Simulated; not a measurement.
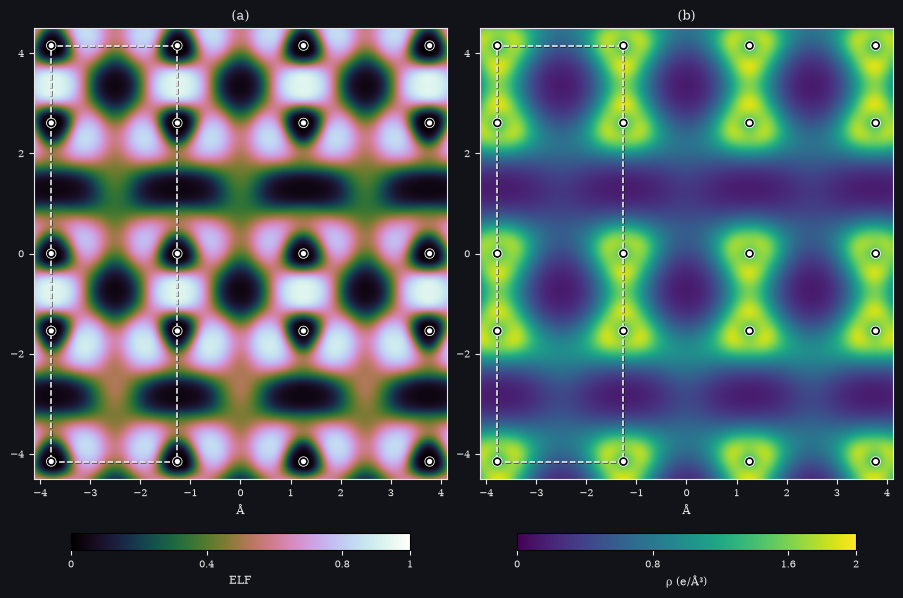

C. (a) ELF; (b) valence pseudo-density on the (010) plane of the conventional cell. Circles mark the nuclei in the plane (C).

Space group Cmc2₁; not relaxed (largest force 0.3 eV/Å); PAW files of the earlier set (soft_1).

The calculation used DFT PBE, scalar-relativistic, plane waves, PAW.

The density is the valence pseudo-density of a PAW calculation; it isn't the true density close to the nuclei.

```yaml
crystal:
  lattice:
    - [2.51806, 0.00000, 0.00000]
    - [0.00000, 4.36142, 0.00000]
    - [0.00000, 0.00000, 8.30469]
  atoms:
    - { symbol: C, position: [0.50000, 0.48936, 0.09297] }
    - { symbol: C, position: [0.00000, 0.98936, 0.09297] }
    - { symbol: C, position: [0.00000, 0.01064, 0.59297] }
    - { symbol: C, position: [0.50000, 0.51064, 0.59297] }
    - { symbol: C, position: [0.00000, 0.01064, 0.40703] }
    - { symbol: C, position: [0.50000, 0.51064, 0.40703] }
    - { symbol: C, position: [0.50000, 0.48936, 0.90703] }
    - { symbol: C, position: [0.00000, 0.98936, 0.90703] }
    - { symbol: C, position: [0.00000, 0.32462, 0.15553] }
    - { symbol: C, position: [0.50000, 0.82462, 0.15553] }
    - { symbol: C, position: [0.50000, 0.17538, 0.65553] }
    - { symbol: C, position: [0.00000, 0.67538, 0.65553] }
    - { symbol: C, position: [0.00000, 0.34205, 0.34447] }
    - { symbol: C, position: [0.50000, 0.84205, 0.34447] }
    - { symbol: C, position: [0.50000, 0.15795, 0.84447] }
    - { symbol: C, position: [0.00000, 0.65795, 0.84447] }
```

What does the map show?

Atoms in the plane: C. Atoms just off the plane (C, 0.6 Å away) can leave unmarked features too. C–C (1.54 Å): ρ is about 1.6 e/Å³ halfway; the ELF peaks at about 0.95 between the atoms: a covalent bond. Between the atoms the lowest density in this plane is 0.14 e/Å³.

Time and hardware: the PBE single point behind this (8 atoms in its input) needed 25 s of wall time on 2 threads of Arm Neoverse N1, with a peak memory of 0.45 GiB. The command was `dft run input.yaml --threads 2 --pin off --max-ram 4096MiB --backend cpu --events-out ev --progress --plain --runs-dir out`. The host was shared, so the time is rough. The program was a development build.
